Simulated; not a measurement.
# Run report: Ga$_{16}$O$_{23}$ (charge +1), single-point calculation (part 1 of 2)

The run: single-point calculation of Ga$_{16}$O$_{23}$ (defect cell, 39 atoms in the cell, total charge +1). Method and program: DFT PBE, scalar-relativistic, plane waves, PAW, spin-polarised.

The structure derives from a Materials Project entry. Figures and captions count atoms from 1; the log counts them from 0 in places.

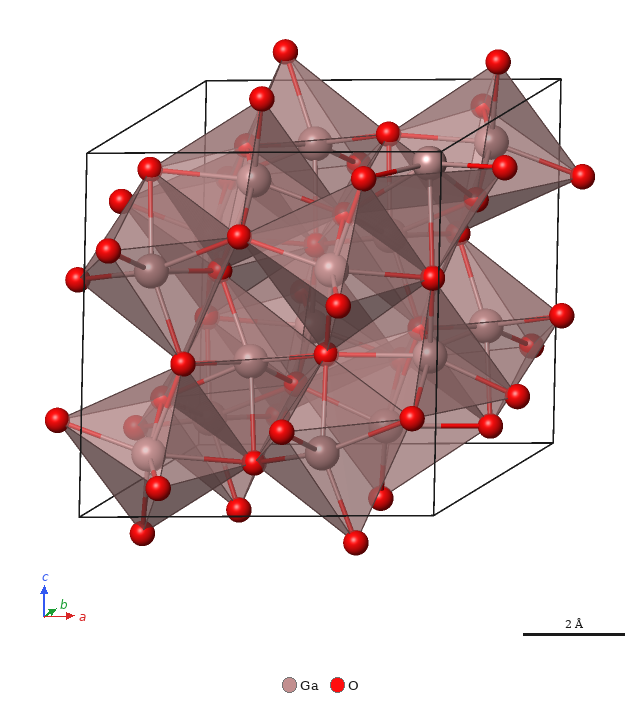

Figure 1. The input geometry (polyhedral view of the cell of the calculation, seen slightly off an axis; polyhedra are completed across the faces of the cell). An atom can appear more than once, as a periodic image.

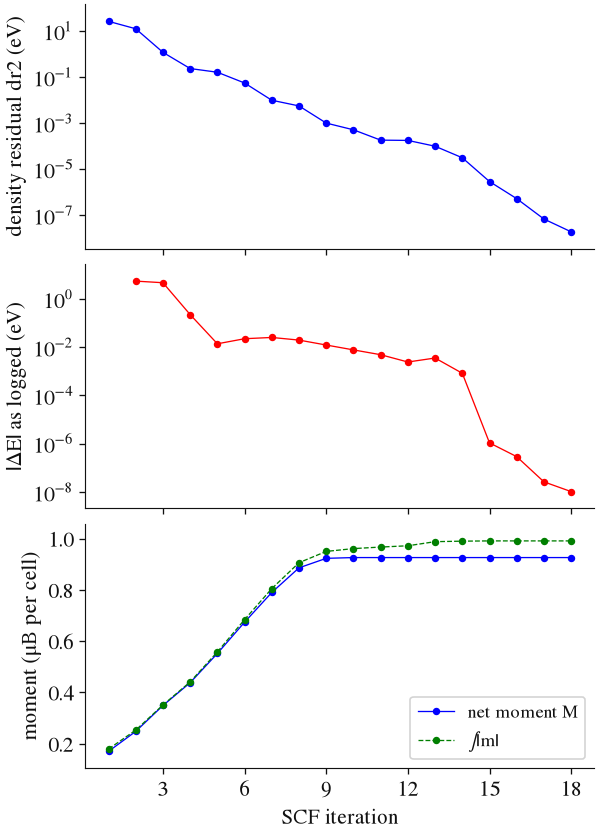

Figure 2. Convergence of the self-consistent field: density residual dr2, size of the energy change and magnetic moment against the SCF iteration. The residual falls at every step. The net moment goes from 0.2 to 0.9 μB per cell.

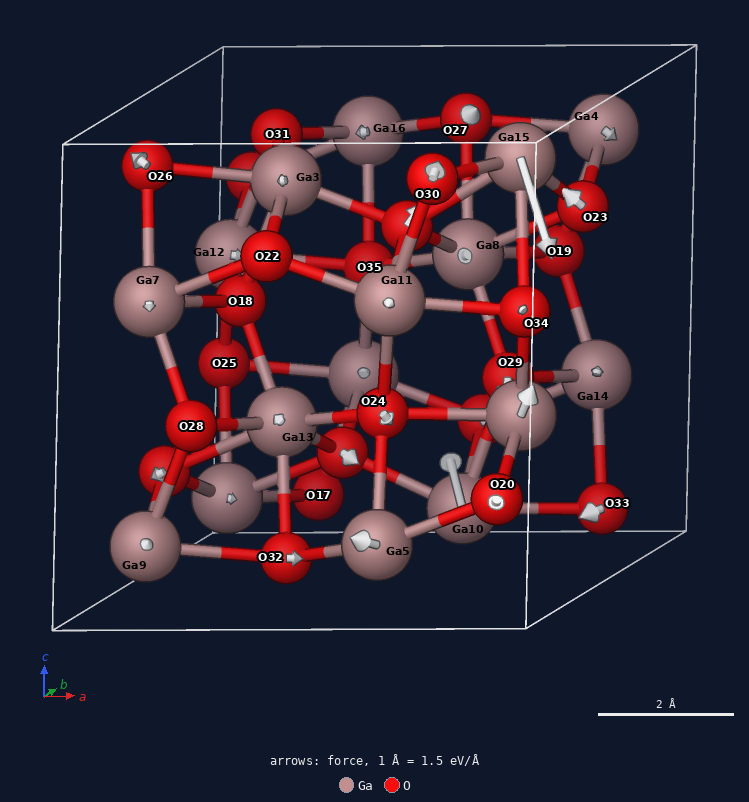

Figure 3. Forces on the atoms as white arrows (ball-and-stick view of the cell of the calculation, seen slightly off an axis; atoms are numbered from 1 in the order of the input); the smallest are left out. The largest act on Ga10, Ga15 (2.50 eV/Å); Ga1, Ga5 (0.93 eV/Å). The geometry is not a stationary point of this energy.

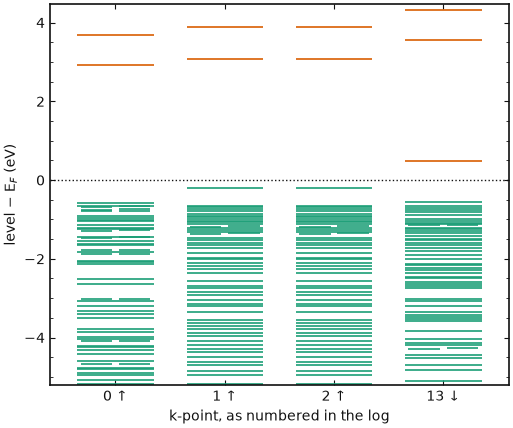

Figure 4. Kohn–Sham levels near the Fermi level (dotted) at the few k-points that the log prints; levels within 0.02 eV of each other stand side by side. The system is metallic on the full mesh.

The input and output of the run follow.

**Input**
```yaml
crystal:
  lattice:
    - [-4.997398, -2.885249, 4.48355]
    - [4.997398, -2.885249, 4.48355]
    - [0.0, 5.770499, 4.48355]
  atoms:
    - { symbol: Ga, position: [0.8625485683, 0.3519971945, 0.3687618691], spin: 0.2 }
    - { symbol: Ga, position: [0.3604371412, 0.8532101639, 0.3526058254] }
    - { symbol: Ga, position: [0.3537615898, 0.3570877039, 0.8535822432] }
    - { symbol: Ga, position: [0.8549869143, 0.8573003324, 0.8551803431] }
    - { symbol: Ga, position: [0.6382815908, 0.1306330644, 0.1473921219], spin: 0.2 }
    - { symbol: Ga, position: [0.1470596508, 0.6458178968, 0.1423216205] }
    - { symbol: Ga, position: [0.1403737942, 0.1468153851, 0.6462083637] }
    - { symbol: Ga, position: [0.6458531004, 0.6441990308, 0.6420995238] }
    - { symbol: Ga, position: [0.1445479885, 0.1439489159, 0.1434680893] }
    - { symbol: Ga, position: [0.6580588536, 0.6054796064, 0.1271221213], spin: 0.2 }
    - { symbol: Ga, position: [0.6481090783, 0.1485289978, 0.6464465813] }
    - { symbol: Ga, position: [0.1430136527, 0.6460681555, 0.6425926078] }
    - { symbol: Ga, position: [0.3563032009, 0.3559326556, 0.3554497874] }
    - { symbol: Ga, position: [0.8527491024, 0.8529876789, 0.3508979233] }
    - { symbol: Ga, position: [0.8427427993, 0.3723243933, 0.8940733264], spin: 0.2 }
    - { symbol: Ga, position: [0.3578069176, 0.856820198, 0.8533199957] }
    - { symbol: O, position: [0.253292146, 0.9034471656, 0.096971393] }
    - { symbol: O, position: [0.2475481895, 0.402433023, 0.5959496154] }
    - { symbol: O, position: [0.7504052242, 0.9033466822, 0.5960462987] }
    - { symbol: O, position: [0.8979064649, 0.1056481, 0.2455608677] }
    - { symbol: O, position: [0.4061734566, 0.5952319912, 0.2447772198] }
    - { symbol: O, position: [0.4017927003, 0.1007923717, 0.7479765097] }
    - { symbol: O, position: [0.9009549829, 0.5998085754, 0.7483286656] }
    - { symbol: O, position: [0.6029314878, 0.2538339455, 0.3937285301] }
    - { symbol: O, position: [0.0990338115, 0.7514114099, 0.3986165721] }
    - { symbol: O, position: [0.0946511341, 0.2546241566, 0.9041745665] }
    - { symbol: O, position: [0.5998641848, 0.7510780935, 0.8995862305] }
    - { symbol: O, position: [0.2504078213, 0.0996027382, 0.3998157939] }
    - { symbol: O, position: [0.7526396343, 0.5934133949, 0.3975733333] }
    - { symbol: O, position: [0.7481805788, 0.1017951185, 0.9059893476] }
    - { symbol: O, position: [0.2504141018, 0.6000114331, 0.8993913427] }
    - { symbol: O, position: [0.4059662553, 0.2533441331, 0.0967299268] }
    - { symbol: O, position: [0.9046651997, 0.7509249232, 0.0966503399] }
    - { symbol: O, position: [0.8998107345, 0.2479251418, 0.6032151537] }
    - { symbol: O, position: [0.4021327182, 0.749248377, 0.5961419329] }
    - { symbol: O, position: [0.0948533895, 0.4026797458, 0.2460594299] }
    - { symbol: O, position: [0.601013481, 0.8961863254, 0.2514856433] }
    - { symbol: O, position: [0.5961704004, 0.4027426607, 0.748512778] }
    - { symbol: O, position: [0.0987006733, 0.9032596852, 0.7501324666] }
magnetization:
  spin_polarized: true
total_charge: 1
basis:
  ecutwfc: 420
  fft_grid_basis: typed
kpoints:
  mp_grid: { grid: [3, 3, 3] }
hamiltonian:
  xc: pbe
  pseudopotentials: { kind: paw }
scf:
  occupations: { method: gaussian, width: 0.05 }
output:
  forces: true
  stress: false
  eigenvalues: true
  bader: true
  write_density: true
  volumetric_format: npy
  populations: true
```

Command:
```bash
dft run input.yaml --threads 4 --pin off --max-ram 10240MiB --backend cpu --events-out ev --progress --plain --runs-dir out
```

**Output**
```
Engine: dft, aarch64-unknown-linux-gnu
Pseudopotentials: kind: paw
Pseudopotential: Ga, paw, valence charge 13, recommended cutoff 420 eV (normal), Ga.paw
Pseudopotential: O, paw, valence charge 6, recommended cutoff 420 eV (normal), O.paw
Functional definition: PBE
  parameter kappa = 0.804
  parameter beta = 0.06672455060314922
  exchange = pbe_x(kappa = kappa, mu = beta*pi^2/3)
  correlation = pbe_c(beta = beta)
Crystal: 39 atoms, lattice volume = 387.883 Å³
Basis set: ecut = 420 eV, 7599 PW (Γ), exchange–correlation on 100×100×100 points (8 copies of the dense FFT grid, shifted against one another)
Bands: 212, of which v1, the nominal top of the filled ones, is band 173 counted from 1 (172 counted from 0)
Symmetry: 1 space group operations
Space group: P1 (ITA 1), of the structure as read, at distance tolerance 7.3e-5 Å
Magnetic group: BNS 1.1 (UNI 1), of the structure as read, at distance tolerance 7.3e-5 Å
k-points: 14 of 27 (time reversal used)
Non-local potential: Ga, projectors of the file, l = 0: 2, l = 1: 2, l = 2: 3, l = 3: 1
Non-local potential: O, projectors of the file, l = 0: 2, l = 1: 2, l = 2: 1
PAW form: soft (Blöchl's): semilocal exchange-correlation on the pseudo side does not see the compensation charge
PAW one-centre angular grid: Ga, 590 points (default); XC on 64 Gauss nodes
PAW one-centre angular grid: O, 110 points (default); XC on 64 Gauss nodes
Initial density: superposition of atomic densities (chi_scale 0.1, normalization cell, long waves kept (reshape's long-wave potential 0.31 eV rms))
Starting moments: Σ|m| = 0.8 μB on 4 of 39 sites
Initial wavefunctions: pseudopotential atomic-orbital guess
Functional: x = pbe(κ = 0.804, μ = 0.2195149727645171), c = pbe(β = 0.06672455060314922)
SCF iter   1: F=—  HF=-73609.598083 eV  |F-HF|=—  |Δ(HF+E_count)|=         —  Δρ=6.43e-2 (↑5.67e-2 ↓6.43e-2)  dr2=2.54e1  dr2_m=3.38e-1  M=0.170 μB ∫|m|=0.179 μB  β_m=0.30  ethr=3.10e-3  ⟨swp⟩=5.1  Hψ=20001  notcnv=0  defer=463
preconditioner: auto → Kerker (q_TF=auto, 2.676 Å⁻¹)  [metal: Δε(μ)=0.032 eV  Ē_g=18.957 eV  σ=0.050 eV  W_gap=0.33  n_scr=122 (ndim 8)  ℏωp=35.0 eV  f_vac=0.000  D(μ)=9.86/eV (n_scr^D=74)]
spin=Collinear: Kerker preconditioning applied to the charge; magnetization (m = ρ↑ − ρ↓) channel mixes plain (no charge-response kernel on spin).
SCF iter   2: F=—  HF=-73604.302525 eV  |F-HF|=—  |Δ(HF+E_count)|=    5.30e0  Δρ=4.36e-2 (↑3.84e-2 ↓4.36e-2)  dr2=1.21e1  dr2_m=1.67e-1  M=0.248 μB ∫|m|=0.253 μB  β_m=0.30  ethr=3.10e-3  ⟨swp⟩=3.0  Hψ=9624  notcnv=0  defer=980
SCF iter   3: F=—  HF=-73599.748247 eV  |F-HF|=—  |Δ(HF+E_count)|=    4.55e0  Δρ=1.18e-2 (↑1.04e-2 ↓1.18e-2)  dr2=1.15e0  dr2_m=8.44e-2  M=0.349 μB ∫|m|=0.351 μB  β_m=0.30  ethr=3.10e-3  ⟨swp⟩=2.0  Hψ=9268  notcnv=0  defer=980
SCF iter   4: F=—  HF=-73599.530278 eV  |F-HF|=—  |Δ(HF+E_count)|=   2.18e-1  Δρ=5.81e-3 (↑5.81e-3 ↓4.83e-3)  dr2=2.28e-1  dr2_m=4.50e-2  M=0.438 μB ∫|m|=0.441 μB  β_m=0.30  ethr=3.33e-4  ⟨swp⟩=2.0  Hψ=11494  notcnv=0  defer=980
SCF iter   5: F=—  HF=-73599.516814 eV  |F-HF|=—  |Δ(HF+E_count)|=   1.35e-2  Δρ=5.64e-3 (↑5.64e-3 ↓4.11e-3)  dr2=1.58e-1  dr2_m=2.66e-2  M=0.552 μB ∫|m|=0.558 μB  β_m=0.30  ethr=6.62e-5  ⟨swp⟩=2.0  Hψ=9268  notcnv=0  defer=980
SCF iter   6: F=—  HF=-73599.538723 eV  |F-HF|=—  |Δ(HF+E_count)|=   2.19e-2  Δρ=2.76e-3 (↑2.76e-3 ↓2.64e-3)  dr2=5.39e-2  dr2_m=1.85e-2  M=0.674 μB ∫|m|=0.684 μB  β_m=0.30  ethr=4.58e-5  ⟨swp⟩=2.0  Hψ=9268  notcnv=0  defer=980
SCF iter   7: F=—  HF=-73599.513997 eV  |F-HF|=—  |Δ(HF+E_count)|=   2.47e-2  Δρ=2.24e-3 (↑2.17e-3 ↓2.24e-3)  dr2=9.64e-3  dr2_m=1.50e-2  M=0.790 μB ∫|m|=0.805 μB  β_m=0.30  ethr=1.56e-5  ⟨swp⟩=2.0  Hψ=9743  notcnv=0  defer=980
SCF iter   8: F=—  HF=-73599.533180 eV  |F-HF|=—  |Δ(HF+E_count)|=   1.92e-2  Δρ=2.00e-3 (↑1.91e-3 ↓2.00e-3)  dr2=5.47e-3  dr2_m=1.26e-2  M=0.886 μB ∫|m|=0.906 μB  β_m=0.30  ethr=2.79e-6  ⟨swp⟩=2.0  Hψ=7936  notcnv=0  defer=980
SCF iter   9: F=—  HF=-73599.545217 eV  |F-HF|=—  |Δ(HF+E_count)|=   1.20e-2  Δρ=1.62e-3 (↑1.52e-3 ↓1.62e-3)  dr2=9.87e-4  dr2_m=8.54e-3  M=0.923 μB ∫|m|=0.950 μB  β_m=0.30  ethr=1.59e-6  ⟨swp⟩=2.0  Hψ=9800  notcnv=0  defer=980
SCF iter  10: F=—  HF=-73599.552765 eV  |F-HF|=—  |Δ(HF+E_count)|=   7.55e-3  Δρ=1.21e-3 (↑1.16e-3 ↓1.21e-3)  dr2=5.05e-4  dr2_m=4.87e-3  M=0.926 μB ∫|m|=0.961 μB  β_m=0.30  ethr=2.86e-7  ⟨swp⟩=2.0  Hψ=9399  notcnv=0  defer=980
SCF iter  11: F=—  HF=-73599.557537 eV  |F-HF|=—  |Δ(HF+E_count)|=   4.77e-3  Δρ=8.89e-4 (↑8.89e-4 ↓8.79e-4)  dr2=1.80e-4  dr2_m=2.74e-3  M=0.926 μB ∫|m|=0.967 μB  β_m=0.30  ethr=1.46e-7  ⟨swp⟩=2.1  Hψ=9859  notcnv=0  defer=980
Mixer restart at iter 11: flushing history
spin-set hold released at iteration 11 (site moments contracting): the magnetisation degrees of freedom join the quasi-Newton model from the next iteration; the mixer history was flushed
SCF iter  12: F=—  HF=-73599.559922 eV  |F-HF|=—  |Δ(HF+E_count)|=   2.38e-3  Δρ=6.70e-4 (↑6.61e-4 ↓6.70e-4)  dr2=1.75e-4  dr2_m=1.54e-3  M=0.926 μB ∫|m|=0.972 μB  β_m=0.65  ethr=5.22e-8  ⟨swp⟩=2.5  Hψ=9778  notcnv=0  defer=980
preconditioner: auto → Resta (q_TF=auto, 2.676 Å⁻¹)  ε∞=4.9  [insulator: Δε(μ)=0.217 eV  Ē_g=17.762 eV  σ=0.050 eV  W_gap=0.79  n_scr=122 (ndim 8)  ℏωp=35.0 eV  f_vac=0.014  D(μ)=1.54/eV (n_scr^D=0)  ε∞_Penn≈4.9]
spin=Collinear: Resta preconditioning applied to the charge; magnetization (m = ρ↑ − ρ↓) channel mixes plain (no charge-response kernel on spin).
SCF iter  13: F=—  HF=-73599.563398 eV  |F-HF|=—  |Δ(HF+E_count)|=   3.48e-3  Δρ=1.29e-4 (↑8.26e-5 ↓1.29e-4)  dr2=9.80e-5  dr2_m=2.20e-5  M=0.926 μB ∫|m|=0.988 μB  β_m=0.62  ethr=5.06e-8  ⟨swp⟩=3.0  Hψ=11350  notcnv=0  defer=980
SCF iter  14: F=—  HF=-73599.562584 eV  |F-HF|=—  |Δ(HF+E_count)|=   8.14e-4  Δρ=4.17e-5 (↑2.79e-5 ↓4.17e-5)  dr2=3.10e-5  dr2_m=1.86e-6  M=0.926 μB ∫|m|=0.990 μB  β_m=0.79  ethr=2.84e-8  ⟨swp⟩=2.0  Hψ=10088  notcnv=0  defer=980
SCF iter  15: F=—  HF=-73599.562583 eV  |F-HF|=—  |Δ(HF+E_count)|=   1.07e-6  Δρ=1.53e-5 (↑1.33e-5 ↓1.53e-5)  dr2=2.89e-6  dr2_m=6.35e-8  M=0.926 μB ∫|m|=0.991 μB  β_m=0.77  ethr=8.98e-9  ⟨swp⟩=2.0  Hψ=9129  notcnv=0  defer=980
SCF iter  16: F=—  HF=-73599.562582 eV  |F-HF|=—  |Δ(HF+E_count)|=   2.88e-7  Δρ=6.13e-6 (↑6.13e-6 ↓5.67e-6)  dr2=5.23e-7  dr2_m=3.41e-9  M=0.926 μB ∫|m|=0.991 μB  β_m=0.73  ethr=8.36e-10  ⟨swp⟩=2.0  Hψ=9786  notcnv=0  defer=980
SCF iter  17: F=—  HF=-73599.562582 eV  |F-HF|=—  |Δ(HF+E_count)|=   2.61e-8  Δρ=2.32e-6 (↑2.01e-6 ↓2.32e-6)  dr2=6.85e-8  dr2_m=8.73e-10  M=0.926 μB ∫|m|=0.991 μB  β_m=0.75  ethr=2.90e-11  ⟨swp⟩=10.0  Hψ=32855  notcnv=0
SCF iter  18: F=-73599.562582 eV  HF=-73599.562582 eV  |F-HF|=7.31e-9  |Δ(HF+E_count)|=   1.03e-8  Δρ=1.26e-6 (↑1.12e-6 ↓1.26e-6)  dr2=1.91e-8  dr2_m=2.27e-10  M=0.926 μB ∫|m|=0.991 μB  ethr=1.99e-11  ⟨swp⟩=3.0  Hψ=15169  notcnv=0
SCF 1 converged in 18 iterations: F = -73599.562582 eV  dr2 = 1.91e-8
  greatest PAW one-centre occupation: 0.998 electrons in one spin orbital (limit 2), on the Ga atom at site 10 (counted from 0), in its partial waves of l = 2
SCF converged after 18 iterations
Magnetization: 0.9259 μB (172.9630 up, 172.0370 down)
Absolute magnetization: 0.9904 μB (∫|ρ↑−ρ↓|, with the PAW one-centre terms)
Spin contamination: 0.0025 ħ² per cell (⟨S²⟩ above its minimum at these occupations)
Per-site moments (μB) at R_I (Å): [(0.0015183972668423253, 0.7665107475109071), (0.00019209420307173813, 0.78361316279463), (1.4517542042226662e-5, 0.7939407640048106), (0.0004841225999197327, 0.7954628314997082), (0.001519966958633218, 0.7665180823707177), (1.4172233868661229e-5, 0.7939638541291737), (0.00019249371320718907, 0.7835769475981987), (0.0004836217558229084, 0.7954665732552645), (0.00026089945922218386, 0.7931800848223775), (0.03622357420587822, 0.8127127794243822), (0.0004896875904601941, 0.8021134097447994), (0.0004885140406022131, 0.7942085848270135), (0.00026127576406258723, 0.7931884728557359), (0.000489863931353924, 0.8020376200551227), (0.03634248333482706, 0.8128047995739364), (0.00048820517843704055, 0.794214959295942), (0.007310129919914463, 0.7931800848223775), (0.007315881434888734, 0.7931884728557359), (0.010275221549417986, 0.8020376200551227), (0.01691034378636868, 0.798563901415338), (0.027402759907268842, 0.7941293833261127), (0.01217381558632784, 0.7976403827380942), (0.04419256756445499, 0.7942085848270135), (0.01690186026171303, 0.79852103740977), (0.012163400096962944, 0.7976471768325141), (0.027444948000091705, 0.7941342984462358), (0.04417958533477841, 0.794214959295942), (0.002764189387097385, 0.8109252641035614), (0.03421418088050825, 0.7875008095464598), (0.03424602611798049, 0.7874650916333732), (5.504331010300647e-5, 0.7939407640048106), (0.014548427793781439, 0.7896674375933403), (0.05648873537507336, 0.7941308416612686), (0.003684363903039729, 0.7665107475109071), (0.003020428830042711, 0.79373196322365), (0.014569178878438198, 0.7896430828452484), (0.0036906527393874267, 0.7665180823707177), (0.056511078078908115, 0.7941227122168504), (0.0030200721172239926, 0.7937357160179064)]
Free energy (F): -73599.562582 eV
Harris-Foulkes:  -73599.562582 eV  (|F-HF|=7.31e-9)
Internal energy: -73599.560673 eV  (E = F + TS)
E sigma→0 (E₀):  -73599.561628 eV
Entropy (-TS):   -0.001909 eV (-0.049 meV/atom)
Fermi energy:    9.519193 eV
--- Per-component energies (eV) ---
  E_band       = -51.947796
  E_kinetic    = 5893.986502
  E_local      = -34052.969511  (includes V_loc(G=0)·N_el)
  E_nonlocal   = 8035.848197
  E_hartree    = 15399.318831
  E_xc         = -2767.492710
  E_vxc        = -3056.566979  (∫ρ·V_xc dr)
  E_paw        = -35616.826900  (= ΣΔE_a)
  E_vpaw       = -7670.946181  (= ΣTr[D̂ρ^β])
  E_aug_tail   = 0.055304  (compensation charges beyond the density's cutoff)
  E_ewald      = -30491.480387
  E_smearing   = -0.001909  (= −TS)
  E_closure    = 0.000000  (closes the sum)
  E_deformation_potential = 18.310645  (in the stress; not in F)
  Σ components = -73599.562582   (vs F -73599.562582, Δ=0.00e0)
```

The run behind this (39 atoms in its input) took 6.2 min of wall time on 4 threads of Arm Neoverse V1, with a peak memory of 2.7 GiB. The host was shared with other jobs. The program was a development build.
